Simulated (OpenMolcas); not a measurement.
Run report: Ti³⁺, multiconfigurational calculation

System: Ti³⁺, among 3 point charges of −2 e at 1.73 Å, trigonal planar (D3h), whose field is part of the energies.
Method: state-averaged CASSCF, active space 1 electron in the shell 3d, basis ANO-RCC-VTZP, DKH2 scalar Hamiltonian, spin-orbit coupling by RASSI with atomic mean-field integrals (OpenMolcas).

Input:
```
&GATEWAY
Coord
1

Ti 0.0 0.0 0.0
Basis=ANO-RCC-VTZP
Group=NoSym
NoMove
AngMom=0.0 0.0 0.0
AMFI
XField
3 Angstrom 0
1.730000 0.000000 0.000000 -2.000000
-0.865000 1.498224 0.000000 -2.000000
-0.865000 -1.498224 0.000000 -2.000000
&SEWARD
&RASSCF
FileOrb=start.orb
Symmetry=1
Spin=2
nActEl=1 0 0
Inactive=9
Ras2=5
CIRoot=5 5 1
SDav=5
CIMx=300
Iter=120 100
PrWF=0.3
OrbListing=Nothing
MaxOrb=0
>>> COPY $Project.JobIph JOB001
&RASSI
NrOfJobIphs=1 5
1 2 3 4 5
IphNames
JOB001
EJob
SpinOrbit
DIPRint=1.0
SOCoupling=1000.0
Subsets=2
Property=9
'ANGMOM' 1 'ANGMOM' 2 'ANGMOM' 3 'MLTPL  1' 1 'MLTPL  1' 2 'MLTPL  1' 3
'AMFI' 1 'AMFI' 2 'AMFI' 3
SOProperty=3
'ANGMOM' 1 'ANGMOM' 2 'ANGMOM' 3
```

The file start.orb holds starting orbitals from an earlier step. A driver script formed the levels outside the program, from RASSI's spin-orbit matrix and the active-space energies, averaged over the components of each term or state.

Hardware: 1 thread of Arm Neoverse V2, 24 GiB of memory available, shared host.

Launched with:
```bash
OMP_NUM_THREADS=1 MOLCAS_MEM=1689 MOLCAS_PROJECT=a pymolcas a.inp > a.log  # once for each step of the input, in one work folder
```

Log (extracts):
```
--- SEWARD ---
Basis set label: TI.ANO-RCC...6S5P3D2F1G.

      Electronic valence basis set:
      ------------------
      Associated Effective Charge  22.000000 au
      Associated Actual Charge     22.000000 au
      Nuclear Model: Point charge

      Shell  nPrim  nBasis  Cartesian Spherical Contaminant
         s      21       6        X
         p      15       5        X
         d      10       3                 X
         f       6       2                 X
         g       4       1                 X
                  Relativistic Douglas-Kroll-Hess integrals:
                    - DKH order of Hamiltonian: 2
                    - DKH order of Properties : 0
                  Atomic mean-field integrals
--- RASSCF ---
Wave function specifications:
      -----------------------------

      Number of closed shell electrons          18
      Number of electrons in active shells       1
      Max number of holes in RAS1 space          0
      Max nr of electrons in RAS3 space          0
      Number of inactive orbitals                9
      Number of active orbitals                  5
      Number of secondary orbitals              45
      Spin quantum number                      0.5
      State symmetry                             1
Orbital specifications:
      -----------------------

      Symmetry species                           1
                                                 a
      Frozen orbitals                            0
      Inactive orbitals                          9
      Active orbitals                            5
      RAS1 orbitals                              0
      RAS2 orbitals                              5
      RAS3 orbitals                              0
      Secondary orbitals                        45
      Deleted orbitals                           0
      Number of basis functions                 59
      Number of CSFs                             5
      Number of root(s) required                 5
      Iter CI   SX   CI       RASSCF       Energy    max ROT     max BLB   max BLB  Level Ln srch  Step   QN
          iter iter root      energy       change     param      element    value   shift minimum  type update
 Nr of preliminary CI iterations:   1
        1   1   13    0  -856.51854911    0.00E+00  -1.67E-01*   7  21 1 -2.65E-01*  0.50   0.00    SX    NO
        2   1   13    0  -856.60811669   -8.96E-02*  7.41E-02    9  23 1  5.16E-02*  0.57   0.00    SX    NO
        3   1   12    0  -856.61302466   -4.91E-03*  3.50E-02    7  18 1  9.38E-03*  0.57   0.00    SX    NO
        4   1   11    0  -856.61362795   -6.03E-04*  1.84E-02    7  14 1  3.78E-03*  0.57   0.00    SX    NO
        5   1   10    0  -856.61374022   -1.12E-04*  1.60E-02    7  14 1  1.82E-03*  0.57   1.90    LS   YES
        6   1   10    0  -856.61377289   -3.27E-05*  4.03E-03    9  23 1 -1.40E-03*  0.57   1.04    QN   YES
        7   1    9    0  -856.61377812   -5.23E-06*  3.05E-03    9  23 1 -6.06E-04*  0.57   1.76    LS   YES
        8   1    9    0  -856.61377933   -1.21E-06*  2.93E-04    9  26 1 -2.64E-04*  0.57   1.01    QN   YES
        9   1    8    0  -856.61377951   -1.78E-07* -1.36E-04    7  14 1 -9.40E-05   0.57   1.29    QN   YES
       10   1    6    0  -856.61377953   -2.07E-08*  4.20E-05    7  14 1 -2.55E-05   0.57   1.11    QN   YES
       11   1    5    0  -856.61377953   -8.81E-10  -9.15E-06    7  14 1 -9.11E-06   0.57   1.33    QN   YES
      Convergence after 11 iterations
       12   1    5    0  -856.61377953   -1.25E-10  -9.15E-06    9  20 1 -1.69E-06   0.57   1.33    QN   YES
      Natural orbitals and occupation numbers for root  1
      sym 1:   1.000000  -0.000000   0.000000   0.000000   0.000000
      Natural orbitals and occupation numbers for root  2
      sym 1:  -0.000000   0.000000  -0.000000   1.000000  -0.000000
      Natural orbitals and occupation numbers for root  3
      sym 1:   0.000000   1.000000  -0.000000   0.000000  -0.000000
::    RASSCF root number  1 Total energy:   -856.66348176
::    RASSCF root number  2 Total energy:   -856.63727581
::    RASSCF root number  3 Total energy:   -856.63727581
::    RASSCF root number  4 Total energy:   -856.56543214
::    RASSCF root number  5 Total energy:   -856.56543214
--- RASSI ---
SPIN-FREE ENERGIES:
  (Shifted by EMIN (a.u.) =       -856.6634817567)

 SF State       Relative EMIN(au)   Rel lowest level(eV)    D:o, cm**(-1)      L_eff

     1             0.0000000000        0.0000000000              0.0000         1.9
     2             0.0262059454        0.7131001025           5751.5402         1.9
     3             0.0262059454        0.7131001025           5751.5402         1.9
     4             0.0980496191        2.6680660569          21519.4040         2.0
     5             0.0980496205        2.6680660947          21519.4043         2.0
     Dipole printing threshold changed to   1.00000000E+00

++ Dipole transition strengths (spin-free states):
   -----------------------------------------------
     for osc. strength at least  1.00000000E+00

  ( Max oscillator strength is only    7.7391483048181998E-005 )
--
Eigenvalues of complex Hamiltonian:
   -----------------------------------
  (Shifted by EMIN (a.u.) =       -856.6634817567)

 SO State       Relative EMIN(au)   Rel lowest level(eV)    D:o, cm**(-1)     J-value

     1            -0.0000196611        0.0000000000              0.0000         2.0
     2            -0.0000196611        0.0000000000              0.0000         2.0
     3             0.0259096738        0.7055731461           5690.8312         1.9
     4             0.0259096738        0.7055731461           5690.8312         1.9
     5             0.0265157646        0.7220657180           5823.8528         1.8
     6             0.0265157646        0.7220657180           5823.8528         1.8
     7             0.0973973838        2.6508528353          21380.5700         1.2
     8             0.0973973838        2.6508528353          21380.5700         1.2
     9             0.0987079694        2.6865156879          21668.2103         1.1
    10             0.0987079694        2.6865156879          21668.2103         1.1
Weights of the five most important spin-orbit-free states for each spin-orbit state.

 SO State  Total energy (au)           Spin-free states, spin, and weights
 -------------------------------------------------------------------------------------------------------
    1        -0.000020       1 0.5  0.9992    3 0.5  0.0004    2 0.5  0.0004    4 0.5  0.0000    5 0.5  0.0000
    2        -0.000020       1 0.5  0.9992    3 0.5  0.0004    2 0.5  0.0004    4 0.5  0.0000    5 0.5  0.0000
    3         0.025910       2 0.5  0.4996    3 0.5  0.4996    1 0.5  0.0008    5 0.5  0.0000    4 0.5  0.0000
    4         0.025910       2 0.5  0.4996    3 0.5  0.4996    1 0.5  0.0008    5 0.5  0.0000    4 0.5  0.0000
    5         0.026516       3 0.5  0.5000    2 0.5  0.5000    4 0.5  0.0000    5 0.5  0.0000    1 0.5  0.0000
    6         0.026516       3 0.5  0.5000    2 0.5  0.5000    4 0.5  0.0000    5 0.5  0.0000    1 0.5  0.0000
    7         0.097397       4 0.5  0.5000    5 0.5  0.5000    2 0.5  0.0000    3 0.5  0.0000    1 0.5  0.0000
    8         0.097397       4 0.5  0.5000    5 0.5  0.5000    2 0.5  0.0000    3 0.5  0.0000    1 0.5  0.0000
    9         0.098708       5 0.5  0.5000    4 0.5  0.5000    2 0.5  0.0000    3 0.5  0.0000    1 0.5  0.0000
   10         0.098708       5 0.5  0.5000    4 0.5  0.5000    2 0.5  0.0000    3 0.5  0.0000    1 0.5  0.0000
 -------------------------------------------------------------------------------------------------------
```

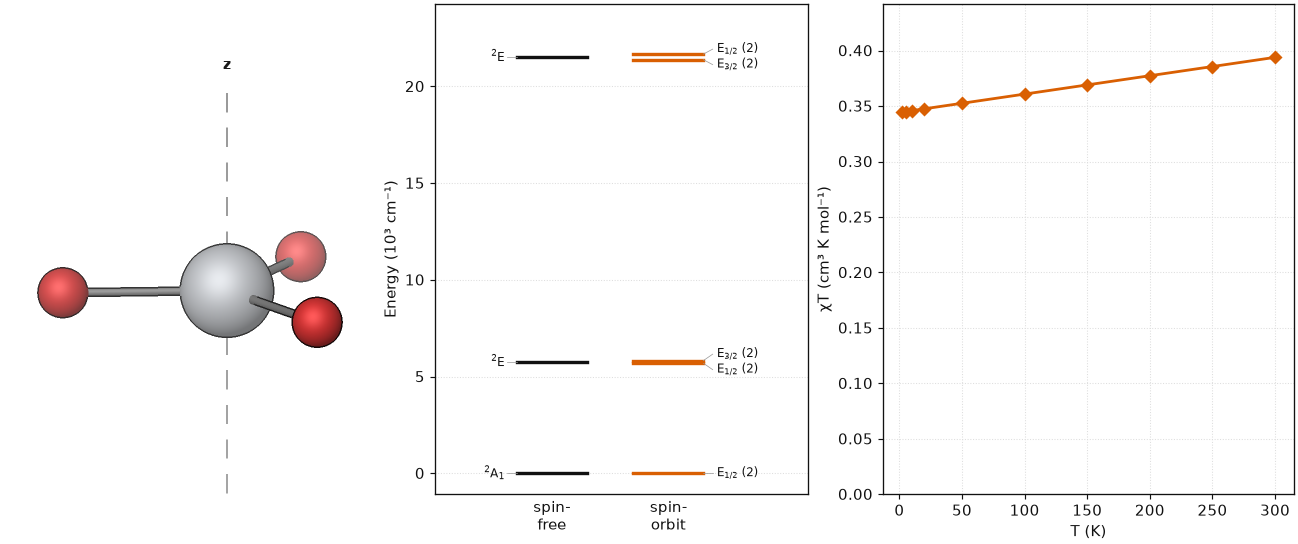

Fig. 1: Ti³⁺ (3d) among 3 point charges of −2 e at 1.73 Å, arranged as: trigonal planar (D3h), with its levels and susceptibility. Labels give the representation in O, Td, D4 or D3 as the site allows (double group for half-integer spin) where it could be assigned and, in brackets, the degeneracy; spin-free states, where drawn, share the zero of the spin-orbit levels. Powder susceptibility by Van Vleck's formula. The ground level is E₁/₂, a Kramers doublet, 100 % from states of spin multiplicity 2. Its principal g values are 1.87, 1.87 and 2.00. The next level lies at 5,690 cm⁻¹ (E₁/₂). The lowest spin-free state is ²A₁, from the free-ion D term; of the same spin there follow at 5,750 cm⁻¹ (²E) and 21,500 cm⁻¹ (²E) above it. χT is 0.345 cm³ K mol⁻¹ at 2 K and 0.394 at 300 K, an effective moment of 1.78 μB.

Results in brief:

```
                                 quantity               value
                                  outcome           converged
      energy of the lowest spin-free term  −856.66348 hartree
    energy of the lowest spin-orbit level  −856.66350 hartree
largest spread among components of a term            0.0 cm⁻¹
                                wall time               1.8 s
                              peak memory            0.37 GiB
```

Notes:

To bear in mind: point charges lack covalency, field too small at true ligand charges.
